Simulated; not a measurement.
# BP (P6_3mc): phonons and vibrational spectra, part 2 of 2

The cell of BP (P6_3mc) is at rest. What are its phonons? After the zone centre comes a 3×3×2 q mesh on a 12×12×8 k mesh.

DFT LDA, scalar-relativistic, plane waves, PAW; PAW set soft_1.

So far. Step 2 (Modes at Γ): Before it was imposed, the acoustic sum rule was missed by 7.2e-5 eV/Å² and the charge sum rule by 0.0091 e. Small misses are needed for a sound result but don't prove that mesh and cutoff are converged. The lowest optical mode is real, 213 cm⁻¹.

### Step 3. Phonons on a q mesh

Stability and thermal properties need the whole zone. Linear response on a 3×3×2 q mesh gives force constants as far as a supercell of that size would, and the tensors from the zone-centre run are typed in so that the long-range dipole term is interpolated apart.

Contents of input.yaml:

```yaml
crystal:
  lattice:
    - [3.1583628605, 0.0, 0.0]
    - [-1.5791814302, 2.7352224716, 0.0]
    - [0.0, 0.0, 5.2413757016]
  atoms:
    - { symbol: B, position: [0.6666666667, 0.3333333333, 0.5004742511] }
    - { symbol: B, position: [0.3333333333, 0.6666666667, 0.0004742511] }
    - { symbol: P, position: [0.6666666667, 0.3333333333, 0.8745257489] }
    - { symbol: P, position: [0.3333333333, 0.6666666667, 0.3745257489] }
kpoints:
  mp_grid: { grid: [12, 12, 8] }
hamiltonian:
  xc: lda
  pseudopotentials: { kind: paw, paw: { folder: soft_1 }, xc_functional: pbe }
scf:
  occupations: { method: fixed }
output:
  eigenvalues: true
phonons:
  method: dfpt
  qmesh: [3, 3, 2]
  temperatures: { t_max: 1000, t_step: 50 }
  qpath:
    path:
      - [[0.0, 0.0, 0.0], [0.5, 0.0, 0.0], [0.33333333, 0.33333333, 0.0], [0.0, 0.0, 0.0], [0.0, 0.0, 0.5], [0.5, 0.0, 0.5], [0.33333333, 0.33333333, 0.5], [0.0, 0.0, 0.5]]
      - [[0.5, 0.0, 0.5], [0.5, 0.0, 0.0]]
      - [[0.33333333, 0.33333333, 0.5], [0.33333333, 0.33333333, 0.0]]
    npoints: 10
  non_analytic_term:
    high_frequency_dielectric_tensor: [[8.9812, 0.0, 0.0], [0.0, 8.9812, 0.0], [0.0, 0.0, 9.487]]
    born_effective_charges:
      - { species: B, tensor: [[-0.6614, 0.0, 0.0], [0.0, -0.6614, 0.0], [0.0, 0.0, -0.6672]] }
      - { species: B, tensor: [[-0.6614, 0.0, 0.0], [0.0, -0.6614, 0.0], [0.0, 0.0, -0.6672]] }
      - { species: P, tensor: [[0.6614, 0.0, 0.0], [0.0, 0.6614, 0.0], [0.0, 0.0, 0.6672]] }
      - { species: P, tensor: [[0.6614, 0.0, 0.0], [0.0, 0.6614, 0.0], [0.0, 0.0, 0.6672]] }
    source: "zone-centre run at this cell"
```

The run is started by

```sh
> dft run input.yaml --threads 4 --pin off --max-ram 10240MiB --backend cpu --events-out ev --progress --plain --runs-dir out
```

Numbers of over 12 decimals in the logs are rounded to 6 here.

What it wrote:

```text
Warning: phonons: the dynamical matrix that this run interpolates holds no multipole term above the dipole-dipole one, and a site of this crystal is no centre of inversion, so its interpolated transverse optical and acoustic branches and sound speeds can stay off near Gamma, and the density of states and the thermodynamics with them. What a run solves at a wave vector of phonons.qpoints, Gamma apart, where the deck admits one, is free of this, and under fd what a larger phonons.supercell samples
[...]
Crystal: 4 atoms, lattice volume = 45.279 Å³
Basis set: ecut = 420 eV, 881 PW (Γ), exchange–correlation on 48×48×72 points (8 copies of the dense FFT grid, shifted against one another)
Bands: 12, of which v1, the nominal top of the filled ones, is band 8 counted from 1 (7 counted from 0)
Symmetry: 12 space group operations
k-points: 95 of 1152 (time reversal used)
[...]
SCF iter   1: F=—  HF=-1754.925545 eV  |F-HF|=—  |Δ(HF+E_count)|=         —  Δρ=9.63e-2  dr2=4.70e0  ethr=3.10e-3  ⟨swp⟩=5.0  Hψ=6779  notcnv=0  defer=172
[...]
SCF iter   9: F=-1753.235907 eV  HF=-1753.235907 eV  |F-HF|=0.00e0  |Δ(HF+E_count)|=  1.05e-11  Δρ=2.69e-8  dr2=2.27e-13  ethr=1.00e-12  ⟨swp⟩=10.8  Hψ=8754  notcnv=0
SCF 1 converged in 9 iterations: F = -1753.235907 eV  dr2 = 2.27e-13
[...]
NSCF: frozen V_eff on 95 k-points
[...]
DFPT response loops at q = (0, 0, 0) (fractional): preconditioner auto → Resta (q_TF=auto, 2.294 Å⁻¹)  ε∞=8.7 (no band partly filled); β = 1.00, the filter's whole step (`scf.mixing.beta` (0.50) is not read by the response loops at its default; to damp them type it under 1.00, their step now; it binds the ground state too); Broyden in place of MSR1
[...]
SCF converged after 9 iterations
Free energy (F): -1753.235907 eV
[...]
Internal energy: -1753.235907 eV  (E = F + TS)
E sigma→0 (E₀):  -1753.235907 eV
Fermi energy:    9.785014 eV
[...]
--- Band table (eV; the first three rows and the last of 95) ---
  k-point 0: bands = [... 4 lower, 7.6248, 9.3210, 9.7850, 9.7850, 12.5137, 12.5137, 12.9826, 13.1322]
  k-point 1: bands = [... 4 lower, 7.6810, 8.7435, 9.6457, 9.6457, 12.6426, 12.6426, 13.1654, 13.2357]
  k-point 2: bands = [... 4 lower, 7.8472, 7.8472, 9.3027, 9.3027, 12.9723, 12.9723, 13.2608, 13.5644]
  k-point 94: bands = [... 4 lower, 3.0824, 3.0824, 6.8662, 6.8662, 12.9514, 12.9514, 14.5238, 14.5238]
--- Phonons (Γ-DFPT): 4 representative perturbations + reference (Σ response iterations 12) ---
  ASR residual: 3.853e-6 → 0.000e0 eV/Å²; symmetrization residual: 2.929e-7 eV/Å²
  ASR residual per site (eV/Å²): 3.85e-6 3.85e-6 3.03e-6 3.03e-6
[...]
--- Phonons (arbitrary-q DFPT): 6 irreducible q on the 3×3×2 mesh ---
  q = [0.0000, 0.0000, 0.0000] (star 1, of the zone-centre solve; hermiticity 2.35e-8, symmetrization 6.47e-12): -0.00 -0.00 0.00 213.45 213.45 519.45 774.70 779.75 779.75 807.08 817.63 817.63
  q = [0.0000, 0.0000, -0.5000] (star 1, 4 solved perturbations in 902 linear systems a pass and spin channel, the states on 320 of 1152 k-point pairs; hermiticity 4.03e-6, symmetrization 1.77e-6): 169.46 169.46 169.46 169.46 360.96 360.96 796.17 796.17 796.17 796.17 800.21 800.21
  q = [0.0000, 0.3333, 0.0000] (star 6, 12 solved perturbations on 624 of 1152 k-point pairs; hermiticity 3.53e-8, symmetrization 3.72e-8): 204.82 247.54 289.63 391.86 425.11 462.72 702.64 736.31 759.52 783.31 789.69 817.59
[...]
sum rule: each row above includes the acoustic sum rule's correction from the zone centre's row sums; it moved no ω² by more than (0.31 cm⁻¹)²
  mesh force constants: q→R imaginary residual 1.37e-16; ASR residual 3.853e-6 → 0.000e0 eV/Å²; symmetrization residual 3.197e-14 eV/Å²
  interpolated dispersion: 94 rows × 12 modes
  density of states and harmonic sums: on the 24×24×12 q-mesh, interpolated from the force constants of a 3×3×2 supercell (with the dipole–dipole term of supplied tensors)
  largest difference from the sums on the solved wave vectors: F 2.29e-2 eV, S 3.72e-5 and C_V 1.43e-5 eV/K
  zero-point energy: 0.410150 eV/cell   skipped modes (ω ≤ 0): 3   left out of the sums: 3.62e-5 of the cell's modes: C_V's classical limit lies that fraction below 3 k_B per atom; for a crystal, a wire or a layer, F and S can be off by more, and a phonons.interpolated_qmesh denser along its periods is the remedy for the sampling
```

Wall time 2.3 min (4 threads of Intel Xeon Platinum 8488C (Sapphire Rapids), shared host); peak memory 1.2 GiB; 8.7 min of CPU time.

Numbers from this step:

```yaml
sum_rule_residual_before_enforcement: 3.85e-6 eV/Å²
lowest_frequency_on_the_path: 0 cm⁻¹
highest_frequency_on_the_path_or_at_a_solved_wavevector: 825.7 cm⁻¹
mean_frequency: 551.3 cm⁻¹
debye_temperature_second_moment: 1107 K
logarithmic_mean_frequency: 496.4 cm⁻¹
lowest_mode_on_the_q_mesh_acoustic_modes_at_gamma_apart: 169.5 cm⁻¹
zero_point_energy_per_atom: 102.5 meV
heat_capacity_at_300_k: 14.5 J/(mol atoms K)
vibrational_entropy_at_300_k: 9.923 J/(mol atoms K)
edges_of_the_widest_gap_between_branches_on_path_and_mesh: 519.4, 679.1 cm⁻¹
```

Frequencies (cm⁻¹) solved at each irreducible wavevector; negative means imaginary. Frequencies by wavevector, by row:

| q in reciprocal lattice units | star | mode 1 | mode 2 | mode 3 | mode 4 | mode 10 | mode 11 | mode 12 |
| --- | --- | --- | --- | --- | --- | --- | --- | --- |
| 0 0 0 | 1 | 0 | 0 | 0 | 213.4 | 807.1 | 817.6 | 817.6 |
| 0 0 -0.5 | 1 | 169.5 | 169.5 | 169.5 | 169.5 | 796.2 | 800.2 | 800.2 |
| 0 0.3333 0 | 6 | 204.8 | 247.5 | 289.6 | 391.9 | 783.3 | 789.7 | 817.6 |
| 0 0.3333 -0.5 | 6 | 260.6 | 260.6 | 298.4 | 298.4 | 755.2 | 801.3 | 801.3 |
| 0.3333 0.3333 0 | 2 | 362.5 | 362.5 | 375.7 | 420 | 761.8 | 770.3 | 810.5 |
| 0.3333 0.3333 -0.5 | 2 | 281.2 | 281.2 | 408 | 408 | 746.1 | 783.6 | 783.6 |

Interpolated from a 3×3×2 q mesh, with the LO-TO term (at Γ the limit along the path; where Γ stands inside the path, tables give the limit on arrival). Phonon branches along the path, in cm⁻¹:

| point | branch 1 | branch 2 | branch 3 | branch 4 | branch 9 | branch 10 | branch 11 | branch 12 |
| --- | --- | --- | --- | --- | --- | --- | --- | --- |
| Γ | 0 | 0 | 0 | 214 | 780 | 807 | 818 | 826 |
| M | 219 | 302 | 303 | 400 | 736 | 773 | 774 | 816 |
| K | 362 | 362 | 376 | 420 | 762 | 762 | 770 | 810 |
| Γ | 0 | 0 | 0 | 214 | 780 | 807 | 818 | 826 |
| A | 170 | 170 | 170 | 170 | 796 | 796 | 800 | 800 |
| L | 272 | 272 | 293 | 293 | 744 | 744 | 791 | 791 |
| H | 281 | 281 | 408 | 408 | 746 | 746 | 784 | 784 |
| A | 170 | 170 | 170 | 170 | 796 | 796 | 800 | 800 |
| jump to L | 272 | 272 | 293 | 293 | 744 | 744 | 791 | 791 |
| M | 219 | 302 | 303 | 400 | 736 | 773 | 774 | 816 |
| jump to H | 281 | 281 | 408 | 408 | 746 | 746 | 784 | 784 |
| K | 362 | 362 | 376 | 420 | 762 | 762 | 770 | 810 |

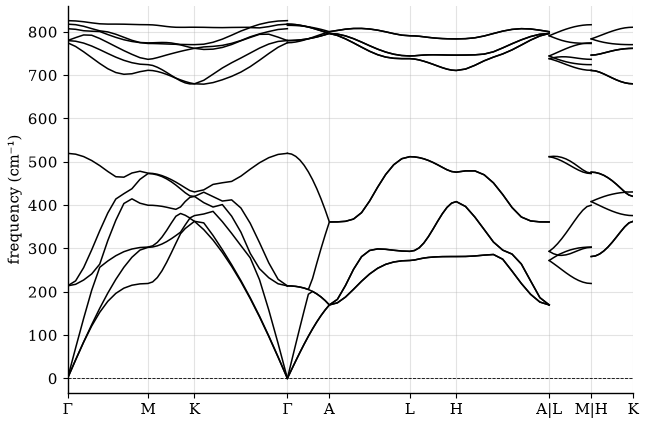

Phonon branches along the path.

The phonon density of states has structure finer than the step of the table below, so its rows give means over 50 cm⁻¹, whole bins alone (the curve runs from 5 to 825 cm⁻¹). Peaks (cm⁻¹: height): 285.0: 0.0336, 465.0: 0.0291, 775.0: 0.0714, 805.0: 0.0729.

Tetrahedra on a 24×24×12 mesh, mean over bins of 10 cm-1. Interpolated from a 3×3×2 q mesh. Table of phonon density of states by wavenumber; means over each step:

| wavenumber (cm⁻¹) | phonon density of states (1/cm⁻¹/cell) |
| --- | --- |
| 50 | 2.5e-4 |
| 100 | 0.00110 |
| 150 | 0.00301 |
| 200 | 0.00849 |
| 250 | 0.0206 |
| 300 | 0.0275 |
| 350 | 0.0166 |
| 400 | 0.0130 |
| 450 | 0.0177 |
| 500 | 0.0118 |
| 550 | 0 |
| 600 | 0 |
| 650 | 1.3e-5 |
| 700 | 0.0178 |
| 750 | 0.0508 |
| 800 | 0.0512 |

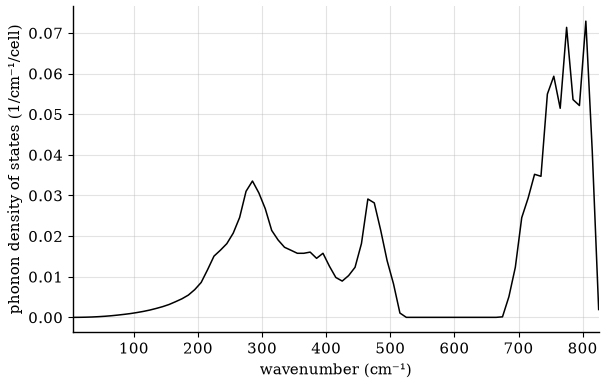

Phonon density of states, plotted against wavenumber.

The partial phonon density of states has structure finer than the step of the table below, so its rows give means over 100 cm⁻¹, whole bins alone (the curve runs from -10 to 860 cm⁻¹). Peaks (cm⁻¹: height): B 279.9: 0.00664, 777.8: 0.0532, 805.1: 0.0542; P 279.9: 0.0264, 471.4: 0.0261, 772.3: 0.0109.

Phonopy on the run's constants, 21x21x11 mesh, Gaussian sigma 6.2 cm-1. Interpolated from a 3×3×2 q mesh. Partial phonon density of states against wavenumber; means over each step; values in 1/cm⁻¹/cell:

| wavenumber (cm⁻¹) | B | P |
| --- | --- | --- |
| 100 | 3.2e-4 | 9.5e-4 |
| 200 | 0.00217 | 0.00729 |
| 300 | 0.00465 | 0.0194 |
| 400 | 0.00183 | 0.0115 |
| 500 | 4.9e-4 | 0.0114 |
| 600 | 0 | 0 |
| 700 | 0.0169 | 0.00280 |
| 800 | 0.0337 | 0.00666 |

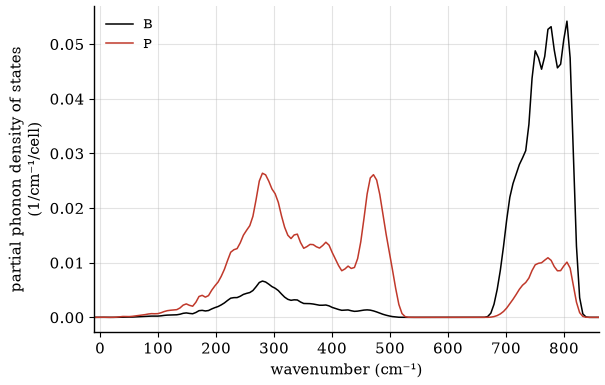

Partial phonon density of states against wavenumber.

Harmonic thermodynamic functions per atom, from the density of states. Interpolated from a 3×3×2 q mesh. Thermodynamic functions, by row:

| T (K) | F_vib (meV/atom) | S (J/mol-atom/K) | C_V (J/mol-atom/K) |
| --- | --- | --- | --- |
| 0 | 102.5 | 0 | 0 |
| 50 | 102.5 | 0.102 | 0.378 |
| 100 | 102.3 | 1.047 | 2.949 |
| 200 | 99.24 | 5.091 | 9.372 |
| 300 | 91.47 | 9.923 | 14.5 |
| 400 | 78.74 | 14.59 | 17.85 |
| 500 | 61.38 | 18.81 | 19.93 |
| 600 | 39.9 | 22.57 | 21.26 |
| 700 | 14.73 | 25.92 | 22.14 |
| 800 | -13.71 | 28.92 | 22.74 |
| 900 | -45.11 | 31.62 | 23.18 |
| 1000 | -79.18 | 34.08 | 23.49 |

Harmonic mean-square displacement, third of the trace. Interpolated from a 3×3×2 q mesh. Mean square displacements, by row:

| T (K) | B1 U_eq (Å²) | B2 U_eq (Å²) | P3 U_eq (Å²) | P4 U_eq (Å²) |
| --- | --- | --- | --- | --- |
| 0 | 0.00263 | 0.00263 | 0.00158 | 0.00158 |
| 100 | 0.00273 | 0.00273 | 0.0017 | 0.0017 |
| 300 | 0.00365 | 0.00365 | 0.00278 | 0.00278 |
| 600 | 0.00577 | 0.00577 | 0.00496 | 0.00496 |

Symmetry leaves 6 wavevectors to solve. The lowest mode among them, the acoustic zeros apart, lies at q = (0, 0, -0.5) and is real, 169 cm⁻¹.

### Step 4. Another isotope

An isotope changes the mass and not the force constants, so no new electronic calculation is needed; the shifts show which modes move this element.

The same force constants with the mass of B changed from 10.810 to 10.013 u (phonopy, no LO-TO term). Both lists are sorted by frequency; levels can cross, so a row need not hold one and the same mode. Modes under 3 cm⁻¹ are left out. Isotope shifts, by row, the first 40 of 45 rows:

| q | rank | natural mass (cm⁻¹) | changed mass (cm⁻¹) |
| --- | --- | --- | --- |
| 0 0 0 | 4 | 213.4 | 215.3 |
| 0 0 0 | 5 | 213.4 | 215.3 |
| 0 0 0 | 6 | 519.5 | 519.5 |
| 0 0 0 | 7 | 774.7 | 803.1 |
| 0 0 0 | 8 | 779.8 | 803.1 |
| 0 0 0 | 9 | 779.8 | 804.9 |
| 0 0 0 | 10 | 807.1 | 830.5 |
| 0 0 0 | 11 | 817.6 | 841.4 |
| 0 0 0 | 12 | 817.6 | 841.4 |
| 0 0 -0.5 | 1 | 169.5 | 171 |
| 0 0 -0.5 | 2 | 169.5 | 171 |
| 0 0 -0.5 | 3 | 169.5 | 171 |
| 0 0 -0.5 | 4 | 169.5 | 171 |
| 0 0 -0.5 | 5 | 361 | 363.4 |
| 0 0 -0.5 | 6 | 361 | 363.4 |
| 0 0 -0.5 | 7 | 796.2 | 819.8 |
| 0 0 -0.5 | 8 | 796.2 | 819.8 |
| 0 0 -0.5 | 9 | 796.2 | 819.8 |
| 0 0 -0.5 | 10 | 796.2 | 819.8 |
| 0 0 -0.5 | 11 | 800.2 | 825.9 |
| 0 0 -0.5 | 12 | 800.2 | 825.9 |
| 0 0.3333 0 | 1 | 204.8 | 206.6 |
| 0 0.3333 0 | 2 | 247.5 | 249.5 |
| 0 0.3333 0 | 3 | 289.6 | 291.8 |
| 0 0.3333 0 | 4 | 391.9 | 394.1 |
| 0 0.3333 0 | 5 | 425.1 | 427.1 |
| 0 0.3333 0 | 6 | 462.7 | 462.8 |
| 0 0.3333 0 | 7 | 702.6 | 729.4 |
| 0 0.3333 0 | 8 | 736.3 | 759.4 |
| 0 0.3333 0 | 9 | 759.5 | 783.8 |
| 0 0.3333 0 | 10 | 783.3 | 806.9 |
| 0 0.3333 0 | 11 | 789.7 | 816 |
| 0 0.3333 0 | 12 | 817.6 | 845.3 |
| 0 0.3333 -0.5 | 1 | 260.6 | 262.6 |
| 0 0.3333 -0.5 | 2 | 260.6 | 262.6 |
| 0 0.3333 -0.5 | 3 | 298.4 | 300.5 |
| 0 0.3333 -0.5 | 4 | 298.4 | 300.5 |
| 0 0.3333 -0.5 | 5 | 461.4 | 462.9 |
| 0 0.3333 -0.5 | 6 | 461.4 | 462.9 |
| 0 0.3333 -0.5 | 7 | 743.2 | 767.3 |

A mode of this element alone would shift by +3.90 %. The highest zone-centre frequency without the field goes from 817.6 to 841.4 cm⁻¹ (+2.9 %). The product of the frequency ratios over all optical modes at Γ is 1.223; the product rule, (m/m′)^(3k/2) (M′/M)^(3/2) with k = 2 such atoms and M the mass of the cell, gives 1.222.

### Step 5. Summary of results

```
space group (within 0.01 Å)                             : P6_3mc
volume per atom                                         : 11.3 Å³
gap on the k-mesh                                       : 0.785 eV
highest optical mode at the zone centre (no LO-TO term) : 818 cm⁻¹
top of the zone-centre spectrum with the field          : 826 cm⁻¹
lowest optical zone-centre mode                         : 213 cm⁻¹
mean high-frequency dielectric constant                 : 9.15
mean static dielectric constant                         : 9.33
largest Born charge (third of the trace)                : -0.663 e
lowest mode on the q mesh (acoustic modes at Γ apart)   : 169 cm⁻¹
highest frequency on the path or at a solved wavevector : 826 cm⁻¹
zero-point energy per atom                              : 103 meV
heat capacity at 300 K                                  : 14.5 J/(mol atoms K)
vibrational entropy at 300 K                            : 9.92 J/(mol atoms K)
Debye temperature (second moment)                       : 1107 K
imaginary modes on the 3×3×2 q mesh                     : none
```

The structure is a minimum as far as tested: no mode is imaginary at the 6 irreducible wavevectors of the 3×3×2 mesh, and the softest away from the acoustic zeros lies at 169 cm⁻¹. Without the field, the optical modes at Γ span 213 to 818 cm⁻¹. The highest mode in this list at Γ, 817.6 cm⁻¹, is mostly motion of B (74 % of the kinetic energy). With the macroscopic field of the longitudinal modes the top of the zone-centre spectrum lies at 826 cm⁻¹, against 818 cm⁻¹ without it. Lattice motion raises the mean dielectric constant from 9.150 to 9.330. The strongest infrared line is at 818 cm⁻¹. Averaged over orientations, the strongest Raman line at 532 nm and 300 K is at 807 cm⁻¹, among the modes without the field; their longitudinal partners can be Raman active too. The tensors are the static, non-resonant ones, while 532 nm light (2.33 eV) lies above the computed gap. On the path and the mesh, the widest gap between branches runs from 519 to 679 cm⁻¹. The program warns that the interpolation holds no quadrupole term, so branches close to Γ can be off in this crystal. The PAW files were made for PBE and serve the other functionals too. These are harmonic frequencies at zero temperature: anharmonic shifts, linewidths and thermal expansion are left out.

[Logs are printed without paths, hosts, clocks, repeated set-up lines and the standing remarks that a program may print on its own settings, such as how far it seeks lower states.]

[Hosts, paths, dates, database ids (printed as entryN), source tags and the programs' standing remarks are cut or masked in the printed files.]
